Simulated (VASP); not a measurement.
# Band-edge properties of GaN, part 5 of 7

Aim: the gap of GaN, the masses at its band edges and their response to strain. The start is a computed cell from the Materials Project.

VASP 6.6.1, plane waves and PAW; the level of theory is named at each step.

So far, least gap on mesh and path (eV): step 3 (bands on a dense mesh, LDA) 0.212; step 5 (bands with spin-orbit coupling, LDA, spin-orbit coupling) 0.211.

### Step 7. Dielectric tensor, Born charges and zone-centre modes (continued)

Level of this step: LDA; plane waves and PAW (Ga_d, N) (VASP).

Infrared lines, with heights relative to the strongest:

```
position (cm⁻¹)  lines merged  squared mode dipole, relative
            172             3                            100
```

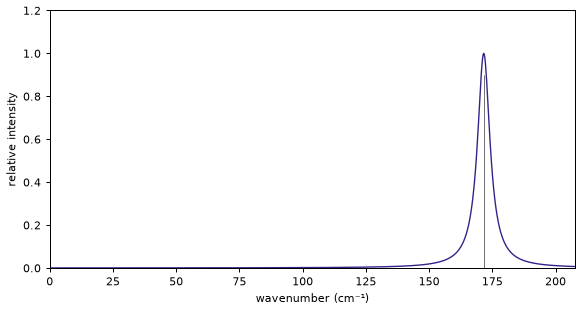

The infrared spectrum, broadened with Lorentzians of width 6 cm⁻¹; bars mark the lines.

Transverse limit, no LO-TO splitting. Modes at Γ, with each element's share of the kinetic energy:

| mode | frequency (cm⁻¹) | symmetry | IR | Ga % | N % |
| --- | --- | --- | --- | --- | --- |
| 1 | -0.5 | acoustic | 1.1e-5 | 83 | 17 |
| 2 | -0.5 | acoustic | 1.1e-5 | 83 | 17 |
| 3 | -0.5 | acoustic | 1.1e-5 | 83 | 17 |
| 4 | 171.6 | T1u | 1.1 | 17 | 83 |
| 5 | 171.6 | T1u | 1.1 | 17 | 83 |
| 6 | 171.6 | T1u | 1.1 | 17 | 83 |

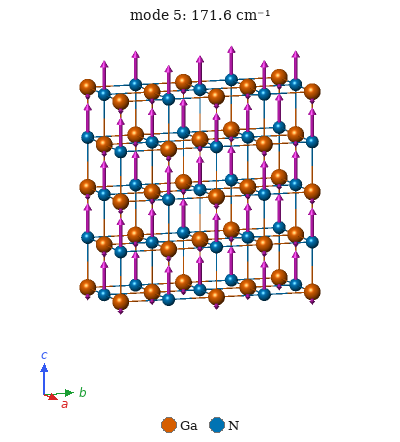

Displacement patterns of mode 5 at Γ; arrows are exaggerated. 1×2×2 conventional cells are drawn. Some periodic images of atoms are drawn too.

### Step 8. Bands on the mesh of the strain series

The unstrained gap is taken on the mesh of the strained cells, so that mesh errors cancel.

INCAR

```
SYSTEM = GaN
PREC = Accurate
ENCUT = 520
EDIFF = 1E-06
NELM = 100
ISMEAR = 0
SIGMA = 0.02
LREAL = .FALSE.
ALGO = Normal
GGA = CA
NBANDS = 21
LORBIT = 11
LWAVE = .FALSE.
LCHARG = .FALSE.
KPAR = 4
ISIF = 2
```

POSCAR

```
GaN
1.0
    0.0000000000      2.1352350000      2.1352350000
    2.1352350000      0.0000000000      2.1352350000
    2.1352350000      2.1352350000      0.0000000000
Ga N
1 1
Direct
    0.0000000000      0.0000000000      0.0000000000
    0.5000000000      0.5000000000      0.5000000000
```

KPOINTS

```
Automatic mesh
0
Gamma
12 12 12
0 0 0
```

KPOINTS_OPT

```
Line mode
16
Line-mode
Reciprocal
  0.00000000   0.00000000   0.00000000 GAMMA
  0.50000000   0.00000000   0.50000000 X

  0.50000000   0.00000000   0.50000000 X
  0.50000000   0.25000000   0.75000000 W

  0.50000000   0.25000000   0.75000000 W
  0.37500000   0.37500000   0.75000000 K

  0.37500000   0.37500000   0.75000000 K
  0.00000000   0.00000000   0.00000000 GAMMA

  0.00000000   0.00000000   0.00000000 GAMMA
  0.50000000   0.50000000   0.50000000 L

  0.50000000   0.50000000   0.50000000 L
  0.62500000   0.25000000   0.62500000 U

  0.62500000   0.25000000   0.62500000 U
  0.50000000   0.25000000   0.75000000 W

  0.50000000   0.25000000   0.75000000 W
  0.50000000   0.50000000   0.50000000 L

  0.50000000   0.50000000   0.50000000 L
  0.37500000   0.37500000   0.75000000 K

  0.62500000   0.25000000   0.62500000 U
  0.50000000   0.00000000   0.50000000 X
```

Potentials, in the order of the species: Ga_d and N (LDA family, release 64).

Command:

```
$ mpirun -np 4 vasp_std
```

The log of the run:

```text
[... set-up lines as in an earlier step ...]
 entering main loop
       N       E                     dE             d eps       ncg     rms          rms(c)
DAV:   1     0.984019134654E+02    0.98402E+02   -0.84117E+03  3761   0.160E+03
DAV:   2    -0.678748496415E+01   -0.10519E+03   -0.95784E+02  3127   0.329E+02
DAV:   3    -0.147298123562E+02   -0.79423E+01   -0.78537E+01  3499   0.644E+01
DAV:   4    -0.148099826006E+02   -0.80170E-01   -0.80146E-01  3478   0.670E+00
DAV:   5    -0.148104649368E+02   -0.48234E-03   -0.48232E-03  3474   0.521E-01    0.704E+00
DAV:   6    -0.130962673296E+02    0.17142E+01   -0.30305E+00  4449   0.300E+01    0.239E+00
DAV:   7    -0.130655077560E+02    0.30760E-01   -0.17562E-01  3293   0.385E+00    0.149E+00
DAV:   8    -0.130412190492E+02    0.24289E-01   -0.49106E-02  3708   0.168E+00    0.634E-01
DAV:   9    -0.130386919060E+02    0.25271E-02   -0.54256E-03  3362   0.970E-01    0.150E-01
DAV:  10    -0.130386574718E+02    0.34434E-04   -0.47753E-04  3539   0.145E-01    0.110E-01
DAV:  11    -0.130386455220E+02    0.11950E-04   -0.17428E-05  3572   0.312E-02    0.200E-02
DAV:  12    -0.130386454559E+02    0.66044E-07   -0.19508E-07  2700   0.464E-03
   1 F= -.13038645E+02 E0= -.13038645E+02  d E =-.272543E-13
 Start KPOINTS_OPT (optional k-point list driver)
k-point batch [1-72\160]
       N       E                     dE             ncg
DAV:   1     0.395060147761E+04   -0.39138E+05     3708
DAV:   2    -0.354491737868E+04   -0.74955E+04     3138
DAV:   3    -0.410968081752E+04   -0.56476E+03     3510
DAV:   4    -0.411534041102E+04   -0.56596E+01     3497
DAV:   5    -0.411537361895E+04   -0.33208E-01     3484
DAV:   6    -0.411537423054E+04   -0.61158E-03     3632
DAV:   7    -0.411537424435E+04   -0.13816E-04     3502
DAV:   8    -0.411537424474E+04   -0.38526E-06     2694
[...]
k-point batch [145-160\160]
       N       E                     dE             ncg
DAV:   1     0.474582125911E+05   -0.13011E+05      845
DAV:   2     0.458290625646E+05   -0.16292E+04      703
DAV:   3     0.457122370078E+05   -0.11683E+03      815
DAV:   4     0.457111141131E+05   -0.11229E+01      808
DAV:   5     0.457111066864E+05   -0.74268E-02      861
DAV:   6     0.457111065528E+05   -0.13355E-03      854
DAV:   7     0.457111065493E+05   -0.35100E-05      812
DAV:   8     0.457111065492E+05   -0.91095E-07      628
```

Run time: 7.6 s. Hardware: 4 MPI ranks of Intel Xeon Platinum 8488C (Sapphire Rapids), shared host; peak memory 0.61 GiB; 28 s of CPU time.

Parts of OUTCAR (step 8):

```text
   k-points           NKPTS =     72   k-points in BZ     NKDIM =     72   number of bands    NBANDS=     21

   NELECT =      18.0000    total number of electrons

 E-fermi :   7.4245

 k-point     1 :       0.0000    0.0000    0.0000
  band No.  band energies     occupation
    ...
      5      -6.7242      2.00000
      6      -6.7242      2.00000
      7       6.7973      2.00000
      8       6.7973      2.00000
      9       6.7973      2.00000
     10       9.2446      0.00000
     11      21.7661      0.00000
     12      21.7661      0.00000
     13      21.7661      0.00000
     14      22.3818      0.00000
    ...

  Total       -1.5177619     -1.5177619     -1.5177619      0.0000000      0.0000000     -0.0000000
  in kB     -124.8956133   -124.8956133   -124.8956133      0.0000000      0.0000000     -0.0000000
  external PRESSURE =    -124.8956133 kB  Pullay stress =       0.0000000 kB

 POSITION                                       TOTAL-FORCE (eV/Angst)
 -----------------------------------------------------------------------------------
      0.00000      0.00000      0.00000        -0.000000      0.000000     -0.000000
      2.13524      2.13524      2.13524         0.000000     -0.000000      0.000000
 -----------------------------------------------------------------------------------
    total drift:                                0.000000     -0.000000     -0.000000

  FREE ENERGIE OF THE ION-ELECTRON SYSTEM (eV)
  ---------------------------------------------------
  free  energy   TOTEN  =       -13.0386454559 eV

  energy  without entropy=      -13.0386454559  energy(sigma->0) =      -13.03864546

[... 8 parts as in an earlier step ...]

[... 8 further parts left out ...]
```

This step gave:

* SCF cycles: 12
* bands: 21
* irreducible k-points: 72
* Fermi energy: 7.425 eV
* pressure: -12.49 GPa
* least gap on mesh and path: 0.2112 eV
* least direct gap on mesh and path: 2.447 eV
* valence top at k: 0.175, 0.175, 0.35
* conduction bottom at k: 0.5, 0, 0.5

Electronic bands along the path, in eV, zero at the valence-band top; v1 is the highest filled band, c1 the lowest empty one:

```csv
point,v3,v2,v1,c1,c2
Γ,-0.51,-0.51,-0.51,1.94,14.46
X,-6.95,-2.97,-2.97,0.21,7.72
W,-5.23,-5.23,-4.66,4.72,9.44
K,-6.01,-5.71,-2.08,2.83,8.69
Γ,-0.51,-0.51,-0.51,1.94,14.46
L,-8.19,-0.18,-0.18,4.52,8.71
U,-6.01,-5.71,-2.08,2.83,8.69
W,-5.23,-5.23,-4.66,4.72,9.44
L,-8.19,-0.18,-0.18,4.52,8.71
K,-6.01,-5.71,-2.08,2.83,8.69
jump to U,-6.01,-5.71,-2.08,2.83,8.69
X,-6.95,-2.97,-2.97,0.21,7.72
```

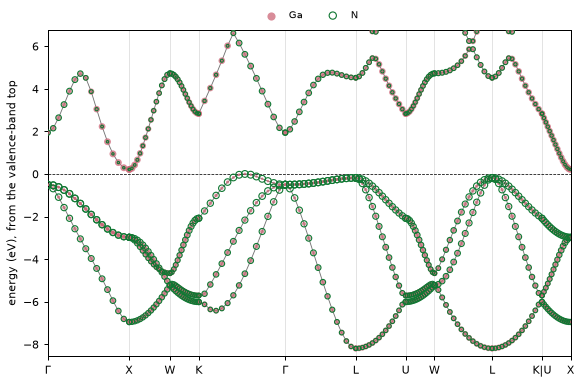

Electronic bands along the path; dots are coloured as in the legend, and their area grows with the weight.

On this path the gap is indirect, 0.21 eV, with the valence top between K and Γ and the conduction bottom at X. The least direct gap is 2.45 eV.

### Step 9. Strained cell, atoms relaxed, strain hydrostatic -0.5 %

Strain can move atoms inside the cell where symmetry leaves them free, so a relaxation comes before the gap is read.

Changes to INCAR since step 8:

```diff
@@ -10,3 +10,3 @@
 GGA = CA
-NBANDS = 21
+NBANDS = 15
 LORBIT = 11
@@ -15,2 +15,5 @@
 KPAR = 4
+IBRION = 2
+NSW = 30
 ISIF = 2
+EDIFFG = -0.003
```

POSCAR

```
GaN
1.0
    0.0000000000      2.1245588250      2.1245588250
    2.1245588250      0.0000000000      2.1245588250
    2.1245588250      2.1245588250      0.0000000000
Ga N
1 1
Direct
    0.0000000000      0.0000000000      0.0000000000
    0.5000000000      0.5000000000      0.5000000000
```

KPOINTS is that of step 8.

Command:

```
$ mpirun -np 4 vasp_std
```

The log of the run:

```text
[... set-up lines as in an earlier step ...]
 entering main loop
       N       E                     dE             d eps       ncg     rms          rms(c)
DAV:   1     0.790067328465E+02    0.79007E+02   -0.93713E+03  2439   0.225E+03
DAV:   2    -0.983825998027E+01   -0.88845E+02   -0.83040E+02  2538   0.337E+02
DAV:   3    -0.148032551857E+02   -0.49650E+01   -0.49425E+01  2391   0.687E+01
DAV:   4    -0.148497731387E+02   -0.46518E-01   -0.46510E-01  2722   0.679E+00
DAV:   5    -0.148502910559E+02   -0.51792E-03   -0.51791E-03  2536   0.681E-01    0.708E+00
DAV:   6    -0.131169770500E+02    0.17333E+01   -0.46903E+00  3056   0.425E+01    0.241E+00
DAV:   7    -0.130847150857E+02    0.32262E-01   -0.18439E-01  2461   0.524E+00    0.148E+00
DAV:   8    -0.130602062979E+02    0.24509E-01   -0.46332E-02  2550   0.222E+00    0.503E-01
DAV:   9    -0.130587133730E+02    0.14929E-02   -0.60608E-03  2739   0.156E+00    0.126E-01
DAV:  10    -0.130586332609E+02    0.80112E-04   -0.55239E-04  2491   0.261E-01    0.384E-02
DAV:  11    -0.130586281109E+02    0.51500E-05   -0.27592E-05  2761   0.575E-02    0.350E-03
DAV:  12    -0.130586282418E+02   -0.13088E-06   -0.13013E-06  2049   0.192E-02
   1 F= -.13058628E+02 E0= -.13058628E+02  d E =-.130586E+02
 curvature:   0.00 expect dE= 0.000E+00 dE for cont linesearch  0.000E+00
 trial: gam= 0.00000 g(F)=  0.540E-60 g(S)=  0.000E+00 ort = 0.000E+00 (trialstep = 0.100E+01)
 search vector abs. value=  0.100E-09
 reached required accuracy - stopping structural energy minimisation
```

It took 3.2 s on 4 MPI ranks; peak memory 0.52 GiB; 10 s of CPU time.

Parts of OUTCAR (step 9):

```text
   ENCUT  =  520.0 eV  38.22 Ry    6.18 a.u.   5.59  5.59  5.59*2*pi/ulx,y,z

   NELECT =      18.0000    total number of electrons

 E-fermi :   7.6732

 k-point     1 :       0.0000    0.0000    0.0000
  band No.  band energies     occupation
    ...
      5      -6.5290      2.00000
      6      -6.5290      2.00000
      7       6.9687      2.00000
      8       6.9687      2.00000
      9       6.9687      2.00000
     10       9.6010      0.00000
     11      22.0391      0.00000
     12      22.0391      0.00000
     13      22.0391      0.00000
     14      22.7779      0.00000
    ...

  Total       -1.1555245     -1.1555245     -1.1555245     -0.0000000      0.0000000      0.0000000
  in kB      -96.5280345    -96.5280345    -96.5280345     -0.0000000      0.0000000      0.0000000
  external PRESSURE =     -96.5280345 kB  Pullay stress =       0.0000000 kB

 POSITION                                       TOTAL-FORCE (eV/Angst)
 -----------------------------------------------------------------------------------
      0.00000      0.00000      0.00000         0.000000      0.000000      0.000000
      2.12456      2.12456      2.12456        -0.000000     -0.000000     -0.000000
 -----------------------------------------------------------------------------------
    total drift:                                0.000000     -0.000000     -0.000000

  FREE ENERGIE OF THE ION-ELECTRON SYSTEM (eV)
  ---------------------------------------------------
  free  energy   TOTEN  =       -13.0586282418 eV

  energy  without entropy=      -13.0586282418  energy(sigma->0) =      -13.05862824

[... 5 parts as in an earlier step ...]

[... 12 further parts left out ...]
```

CONTCAR:

```
GaN
   1.00000000000000
     0.0000000000000000    2.1245588249999998    2.1245588249999998
     2.1245588249999998    0.0000000000000000    2.1245588249999998
     2.1245588249999998    2.1245588249999998    0.0000000000000000
  Ga              N
     1     1
Direct
     0.0000000000000000    0.0000000000000000    0.0000000000000000
     0.5000000000000000    0.5000000000000000    0.5000000000000000
```

The forces vanish from the start, and no atom moves.

This step gave:

* bands: 15
* free energy (TOTEN): -13.06 eV
* Fermi energy: 7.673 eV
* pressure: -9.653 GPa
* valence top at k: -0.1667, 0.1667, 0
* conduction bottom at k: 0.5, 0.5, 0
* gap on the k-mesh: 0.3082 eV
* least direct gap on the k-mesh: 2.632 eV

### Step 10. Bands of the strained cell, strain hydrostatic -0.5 %

The gap is read at the strained, relaxed geometry.

Changes to INCAR since step 9:

```diff
@@ -10,3 +10,3 @@
 GGA = CA
-NBANDS = 15
+NBANDS = 21
 LORBIT = 11
@@ -15,5 +15,2 @@
 KPAR = 4
-IBRION = 2
-NSW = 30
 ISIF = 2
-EDIFFG = -0.003
```

POSCAR is that of step 9.

KPOINTS is that of step 9.

KPOINTS_OPT is that of step 8.

Command:

```
$ mpirun -np 4 vasp_std
```

The log of the run:

```text
[... set-up lines as in an earlier step ...]
 entering main loop
       N       E                     dE             d eps       ncg     rms          rms(c)
DAV:   1     0.978289623915E+02    0.97829E+02   -0.84046E+03  3765   0.158E+03
DAV:   2    -0.676887681153E+01   -0.10460E+03   -0.94630E+02  3152   0.329E+02
DAV:   3    -0.147673595613E+02   -0.79985E+01   -0.79123E+01  3460   0.650E+01
DAV:   4    -0.148498169926E+02   -0.82457E-01   -0.82432E-01  3442   0.685E+00
DAV:   5    -0.148502966819E+02   -0.47969E-03   -0.47968E-03  3514   0.525E-01    0.708E+00
DAV:   6    -0.131150363021E+02    0.17353E+01   -0.30116E+00  4450   0.303E+01    0.239E+00
DAV:   7    -0.130855727718E+02    0.29464E-01   -0.18293E-01  3230   0.380E+00    0.149E+00
DAV:   8    -0.130610983368E+02    0.24474E-01   -0.46127E-02  3745   0.165E+00    0.613E-01
DAV:   9    -0.130586887888E+02    0.24095E-02   -0.53923E-03  3369   0.104E+00    0.145E-01
DAV:  10    -0.130586423758E+02    0.46413E-04   -0.51533E-04  3521   0.151E-01    0.101E-01
DAV:  11    -0.130586282139E+02    0.14162E-04   -0.21808E-05  3627   0.377E-02    0.187E-02
DAV:  12    -0.130586282038E+02    0.10087E-07   -0.15650E-07  2699   0.497E-03
   1 F= -.13058628E+02 E0= -.13058628E+02  d E =-.170613E-26
 Start KPOINTS_OPT (optional k-point list driver)
k-point batch [1-72\160]
       N       E                     dE             ncg
DAV:   1     0.416309753910E+04   -0.41130E+05     3769
DAV:   2    -0.332084453054E+04   -0.74839E+04     3092
DAV:   3    -0.389428045514E+04   -0.57344E+03     3461
DAV:   4    -0.390023990443E+04   -0.59594E+01     3460
DAV:   5    -0.390027450503E+04   -0.34601E-01     3592
DAV:   6    -0.390027513843E+04   -0.63340E-03     3632
DAV:   7    -0.390027515385E+04   -0.15416E-04     3500
DAV:   8    -0.390027515429E+04   -0.44066E-06     2670
[...]
k-point batch [145-160\160]
       N       E                     dE             ncg
DAV:   1     0.479036785847E+05   -0.13240E+05      812
DAV:   2     0.462687735416E+05   -0.16349E+04      693
DAV:   3     0.461516890178E+05   -0.11708E+03      800
DAV:   4     0.461505505709E+05   -0.11384E+01      808
DAV:   5     0.461505427131E+05   -0.78578E-02      796
DAV:   6     0.461505425342E+05   -0.17885E-03      890
DAV:   7     0.461505425297E+05   -0.45139E-05      769
DAV:   8     0.461505425296E+05   -0.86700E-07      688
```

The job ended after 7.8 s (4 MPI ranks; peak memory 0.61 GiB; 28 s of CPU time).

From OUTCAR (step 10):

```text
   NELECT =      18.0000    total number of electrons

 E-fermi :   7.6294

 k-point     1 :       0.0000    0.0000    0.0000
  band No.  band energies     occupation
    ...
      5      -6.5292      2.00000
      6      -6.5292      2.00000
      7       6.9684      2.00000
      8       6.9684      2.00000
      9       6.9684      2.00000
     10       9.6007      0.00000
     11      22.0391      0.00000
     12      22.0391      0.00000
     13      22.0391      0.00000
     14      22.7779      0.00000
    ...

  Total       -1.1448039     -1.1448039     -1.1448039     -0.0000000     -0.0000000      0.0000000
  in kB      -95.6324742    -95.6324742    -95.6324742     -0.0000000     -0.0000000      0.0000000
  external PRESSURE =     -95.6324742 kB  Pullay stress =       0.0000000 kB

 POSITION                                       TOTAL-FORCE (eV/Angst)
 -----------------------------------------------------------------------------------
      0.00000      0.00000      0.00000         0.000000     -0.000000     -0.000000
      2.12456      2.12456      2.12456        -0.000000      0.000000      0.000000
 -----------------------------------------------------------------------------------
    total drift:                                0.000000     -0.000000     -0.000000

  FREE ENERGIE OF THE ION-ELECTRON SYSTEM (eV)
  ---------------------------------------------------
  free  energy   TOTEN  =       -13.0586282038 eV

  energy  without entropy=      -13.0586282038  energy(sigma->0) =      -13.05862820

[... 8 parts as in an earlier step ...]

[... 9 further parts left out ...]
```

This step gave:

- bands: 21
- Fermi energy: 7.629 eV
- pressure: -9.563 GPa
- least gap on mesh and path: 0.3036 eV
- least direct gap on mesh and path: 2.632 eV
- valence top at k: 0.175, 0.175, 0.35
- conduction bottom at k: 0.5, 0, 0.5

The electronic bands at the labelled points (eV, zero at the valence-band top; v1 is the highest filled band, c1 the lowest empty one):

```
    point     v3     v2     v1    c1     c2
        Γ  -0.52  -0.52  -0.52  2.11  14.55
        X  -7.07  -3.03  -3.03  0.30   7.73
        W  -5.31  -5.31  -4.70  4.84   9.57
        K  -6.11  -5.77  -2.12  2.92   8.77
        Γ  -0.52  -0.52  -0.52  2.11  14.55
        L  -8.27  -0.18  -0.18  4.58   8.79
        U  -6.11  -5.77  -2.12  2.92   8.77
        W  -5.31  -5.31  -4.70  4.84   9.57
        L  -8.27  -0.18  -0.18  4.58   8.79
        K  -6.11  -5.77  -2.12  2.92   8.77
jump to U  -6.11  -5.77  -2.12  2.92   8.77
        X  -7.07  -3.03  -3.03  0.30   7.73
```

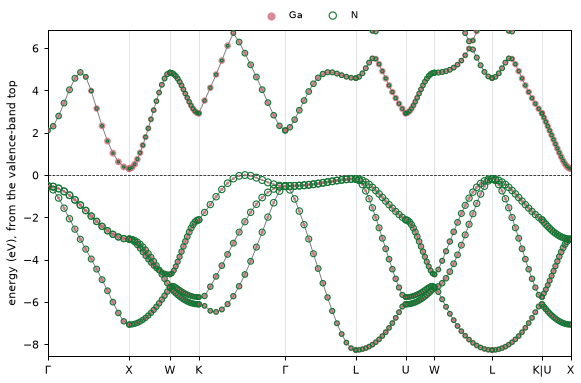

Electronic bands along the path; dots are coloured as in the legend, and their area grows with the weight.

For the least gap on mesh and path, step 8 gave 0.211 eV; this run, with strain hydrostatic -0.5 %, gives 0.304 eV.

### Step 11. Strained cell, atoms relaxed, strain hydrostatic 0.5 %

Changes to INCAR since step 10:

```diff
@@ -10,3 +10,3 @@
 GGA = CA
-NBANDS = 21
+NBANDS = 15
 LORBIT = 11
@@ -15,2 +15,5 @@
 KPAR = 4
+IBRION = 2
+NSW = 30
 ISIF = 2
+EDIFFG = -0.003
```

POSCAR

```
GaN
1.0
    0.0000000000      2.1459111750      2.1459111750
    2.1459111750      0.0000000000      2.1459111750
    2.1459111750      2.1459111750      0.0000000000
Ga N
1 1
Direct
    0.0000000000      0.0000000000      0.0000000000
    0.5000000000      0.5000000000      0.5000000000
```

KPOINTS is that of step 10.

Command:

```
$ mpirun -np 4 vasp_std
```

The log of the run:

```text
[... set-up lines as in an earlier step ...]
 entering main loop
       N       E                     dE             d eps       ncg     rms          rms(c)
DAV:   1     0.750903782423E+02    0.75090E+02   -0.94455E+03  2440   0.222E+03
DAV:   2    -0.983564759745E+01   -0.84926E+02   -0.79116E+02  2455   0.326E+02
DAV:   3    -0.147238519445E+02   -0.48882E+01   -0.48680E+01  2433   0.675E+01
DAV:   4    -0.147655231311E+02   -0.41671E-01   -0.41665E-01  2715   0.651E+00
[...]
DAV:  10    -0.130132696860E+02    0.23847E-04   -0.56065E-04  2583   0.208E-01    0.102E-01
DAV:  11    -0.130132621989E+02    0.74870E-05   -0.19806E-05  2708   0.438E-02    0.137E-02
DAV:  12    -0.130132623787E+02   -0.17977E-06   -0.99532E-07  1966   0.865E-03
   1 F= -.13013262E+02 E0= -.13013262E+02  d E =-.130133E+02
[...]
reached required accuracy - stopping structural energy minimisation
```

The job ended after 3.2 s (4 MPI ranks; peak memory 0.52 GiB).

OUTCAR, selected parts (step 11):

```text
  Total       -1.8688022     -1.8688022     -1.8688022      0.0000000      0.0000000     -0.0000000
  in kB     -151.4986257   -151.4986257   -151.4986257      0.0000000      0.0000000     -0.0000000
  external PRESSURE =    -151.4986257 kB  Pullay stress =       0.0000000 kB

 POSITION                                       TOTAL-FORCE (eV/Angst)
 -----------------------------------------------------------------------------------
      0.00000      0.00000      0.00000         0.000000      0.000000     -0.000000
      2.14591      2.14591      2.14591         0.000000      0.000000      0.000000
 -----------------------------------------------------------------------------------
    total drift:                                0.000000     -0.000000     -0.000000

  FREE ENERGIE OF THE ION-ELECTRON SYSTEM (eV)
  ---------------------------------------------------
  free  energy   TOTEN  =       -13.0132623787 eV

  energy  without entropy=      -13.0132623738  energy(sigma->0) =      -13.01326238

[... 2 parts as in an earlier step ...]

[... 2 further parts left out ...]
[key lines of the parts left out:]
E-fermi :   7.1814
```

The forces vanish from the start, and no atom moves.

(Part 5 of 7 ends here.)

[Lines on the potential files, build, host, timing and source positions are cut from VASP's logs without a mark.]

[Logs are printed without paths, hosts, clocks, repeated set-up lines and the standing remarks that a program may print on its own settings, such as how far it seeks lower states.]

[Hosts, paths, dates, database ids (printed as entryN), source tags and the programs' standing remarks are cut or masked in the printed files.]

[In band tables of VASP the shares of atoms and orbitals are scaled to a sum of 1 inside the atoms' spheres.]
